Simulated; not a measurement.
## Geometry relaxation of HF

HF, computed with RKS PBE0-D4/def2-TZVP.

Figures and captions count atoms from 1; the log counts them from 0 in places.

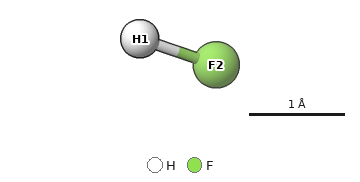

Figure 1. The starting structure (ball-and-stick view, seen at a tilt; atoms are numbered from 1 in the order of the input). Bond lengths as drawn: F–H 0.94 Å.

## Input file
```yaml
crystal:
  periodic: [false, false, false]
  atoms:
    - {symbol: H, position_ang: [0.322980, 1.058485, 2.009604]}
    - {symbol: F, position_ang: [-0.022370, 1.901304, 1.762448]}
basis:
  gaussian: {orbitals: def2-TZVP}
hamiltonian: {xc: pbe0, dispersion: d4}
relax: {f_tol: 0.005, max_steps: 200}
```

Command:
```bash
dft run in.yaml --threads 4 --pin off --events-out ev --progress --plain --max-ram 9574MiB
```

## The program's output
```
Functional definition: PBE0
  name "PBE0"
  cite "Adamo & Barone, J. Chem. Phys. 110, 6158 (1999) doi:10.1063/1.478522"
  cite "Perdew, Burke & Ernzerhof, Phys. Rev. Lett. 77, 3865 (1996) doi:10.1103/PhysRevLett.77.3865"
  parent pbe
  parameter a = 0.25
  parameter kappa = 0.804
  parameter beta = 0.06672455060314922
  exchange = (1 - a)*pbe_x(kappa = kappa, mu = beta*pi^2/3) + a*exact_x
  correlation = pbe_c(beta = beta)
200 factors; their error is unknown
mean field evaluation 1: about -2730.4021 eV, gradient 3.1e1 eV
mean field evaluation 2: about -2729.0515 eV, gradient 4.6e1 eV
mean field evaluation 4: about -2731.7729 eV, gradient 1.4e-1 eV
mean field evaluation 8: about -2731.7856 eV, gradient 1.1e-2 eV
mean field -2731.78556436 eV, -100.3912678196 hartree, gradient 6.8e-6 eV, S^2 0.000000; 0 other end points of the search recorded, 0 dependent functions left out
the calculation of the forces begins
reference -2731.78557314 eV, -100.3912681421 hartree; 5, 5 occupied and 32, 32 virtual orbitals, 200 factors
relax step   1: F+E_penalty+E_count = -2731.78708542 eV  Δ(F+E_penalty+E_count) = +0.000e0 eV  max|allowed force component| = 1.181e0 eV/Å  Δτ_max = 0.0000 Å  (21 SCF iters, accepted)
these checks for a lower state are left out or cut short: starts, cluster_reference, orbital_swaps, neighbouring_geometries, increment
200 factors; their error is unknown
mean field evaluation 16: about -2731.7882 eV, gradient 3.7e-3 eV
mean field -2731.80091279 eV, -100.3918318640 hartree, gradient 2.4e-5 eV, S^2 0.000000; 0 other end points of the search recorded, 0 dependent functions left out
the calculation of the forces begins
reference -2731.80092131 eV, -100.3918321768 hartree; 5, 5 occupied and 32, 32 virtual orbitals, 200 factors
relax step   2: F+E_penalty+E_count = -2731.80242776 eV  Δ(F+E_penalty+E_count) = -1.534e-2 eV  max|allowed force component| = 2.724e-1 eV/Å  Δτ_max = 0.0093 Å  (25 SCF iters, accepted)
these checks for a lower state are left out or cut short: starts, cluster_reference, orbital_swaps, neighbouring_geometries, increment
200 factors; their error is unknown
mean field -2731.80169690 eV, -100.3918606793 hartree, gradient 2.5e-5 eV, S^2 0.000000; 0 other end points of the search recorded, 0 dependent functions left out
the calculation of the forces begins
reference -2731.80170533 eV, -100.3918609892 hartree; 5, 5 occupied and 32, 32 virtual orbitals, 200 factors
relax step   3: F+E_penalty+E_count = -2731.80321009 eV  Δ(F+E_penalty+E_count) = -7.823e-4 eV  max|allowed force component| = 1.755e-2 eV/Å  Δτ_max = 0.0027 Å  (25 SCF iters, accepted)
these checks for a lower state are left out or cut short: starts, cluster_reference, orbital_swaps, neighbouring_geometries, increment
200 factors; their error is unknown
mean field evaluation 32: about -2731.7890 eV, gradient 2.0e-5 eV
mean field -2731.80169953 eV, -100.3918607762 hartree, gradient 2.5e-5 eV, S^2 0.000000; 0 other end points of the search recorded, 0 dependent functions left out
the calculation of the forces begins
reference -2731.80170797 eV, -100.3918610863 hartree; 5, 5 occupied and 32, 32 virtual orbitals, 200 factors
relax step   4: F+E_penalty+E_count = -2731.80321286 eV  Δ(F+E_penalty+E_count) = -2.778e-6 eV  max|allowed force component| = 6.194e-3 eV/Å  Δτ_max = 0.0002 Å  (25 SCF iters, accepted)
these checks for a lower state are left out or cut short: starts, cluster_reference, orbital_swaps, neighbouring_geometries, increment
200 factors; their error is unknown
mean field -2731.80169997 eV, -100.3918607921 hartree, gradient 2.5e-5 eV, S^2 0.000000; 0 other end points of the search recorded, 0 dependent functions left out
the calculation of the forces begins
reference -2731.80170840 eV, -100.3918611022 hartree; 5, 5 occupied and 32, 32 virtual orbitals, 200 factors
relax step   5: F+E_penalty+E_count = -2731.80321326 eV  Δ(F+E_penalty+E_count) = -3.964e-7 eV  max|allowed force component| = 3.813e-6 eV/Å  Δτ_max = 0.0001 Å  (25 SCF iters, accepted)
200 factors; their error is unknown
mean field evaluation 64: about -2731.8017 eV, gradient 1.7e-4 eV
```

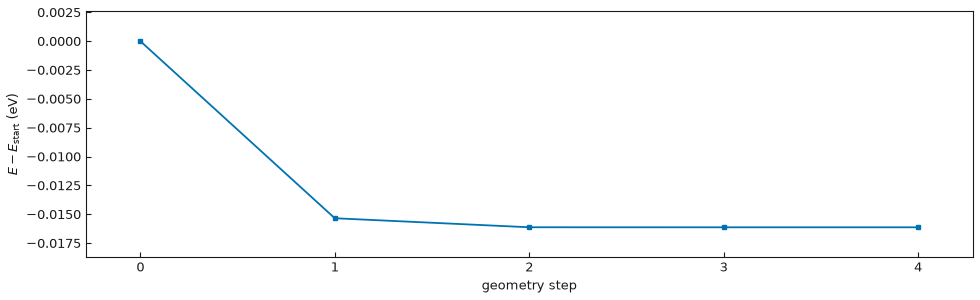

Figure 2. Progress of the relaxation, step by step (the first geometry is step 0 here and step 1 in the log). The largest moves after the best rigid fit, 0.012 Å, are those of H1 and F2. By element the largest moves are F 0.012 Å, H 0.012 Å. Distances before and after: H1–F2 0.944 → 0.920 Å. After 4 geometry steps the energy has fallen by 0.016 eV. Largest force component: 1.2 eV/Å at the start, under 0.0001 eV/Å at the end. (Atoms are counted from 1 in the order of the input.)

```
mean field -2731.80169997 eV, -100.3918607921 hartree, gradient 2.5e-5 eV, S^2 0.000000; 1 other end points of the search recorded, 0 dependent functions left out
the calculation of the forces begins
reference -2731.80170840 eV, -100.3918611022 hartree; 5, 5 occupied and 32, 32 virtual orbitals, 200 factors
Total energy: -2731.80322170 eV, -100.3919167147 hartree
Atom 0 at     0.318641     1.069074     2.006499 Å, force    -0.000002     0.000004    -0.000001 eV/Å
Atom 1 at    -0.018031     1.890715     1.765553 Å, force     0.000002    -0.000004     0.000001 eV/Å
Dipole moment:     0.146672    -0.357951     0.104969 e Å
```

## Trajectory as extended XYZ (Å, eV, eV/Å), 5 frames, from step=1 to step=5
```
2
Properties=species:S:1:pos:R:3:forces:R:3 step=1 energy=-2731.78708
H     0.3230    1.0585    2.0096   -0.4838   1.1806  -0.3462
F    -0.0224    1.9013    1.7624    0.4838  -1.1806   0.3462
2
Properties=species:S:1:pos:R:3:forces:R:3 step=2 energy=-2731.80243
H     0.3196    1.0668    2.0072   -0.1116   0.2724  -0.0799
F    -0.0190    1.8930    1.7649    0.1116  -0.2724   0.0799
2
Properties=species:S:1:pos:R:3:forces:R:3 step=3 energy=-2731.80321
H     0.3186    1.0692    2.0065    0.0072  -0.0175   0.0051
F    -0.0180    1.8906    1.7656   -0.0072   0.0175  -0.0051
2
Properties=species:S:1:pos:R:3:forces:R:3 step=4 energy=-2731.80321
H     0.3187    1.0690    2.0065   -0.0025   0.0062  -0.0018
F    -0.0181    1.8908    1.7655    0.0025  -0.0062   0.0018
2
Properties=species:S:1:pos:R:3:forces:R:3 step=5 energy=-2731.80321
H     0.3186    1.0691    2.0065    0.0000   0.0000   0.0000
F    -0.0180    1.8907    1.7656    0.0000   0.0000   0.0000
```

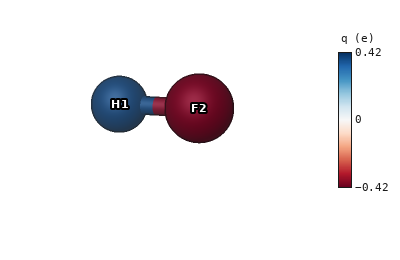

Figure 3. Mulliken charges, as the colour of each atom (ball-and-stick view, seen at a tilt; atoms are numbered from 1 in the order of the input). By element: H +0.40 and F −0.40 e.

## Results in brief

- outcome: converged
- total energy: −2731.8032 eV
- mean-field energy: −2731.8017 eV
- dispersion energy: −0.0015 eV
- SCF solution under orbital rotations: stable
- largest force (length of the vector) at the end: under 0.001 eV/Å
- dipole moment: 1.93 D
- hardware: 4 threads of AMD EPYC, 163 GiB of memory available, shared host
- wall time: 1.1 s (CPU time 2.6 s)
- peak memory: 0.46 GiB
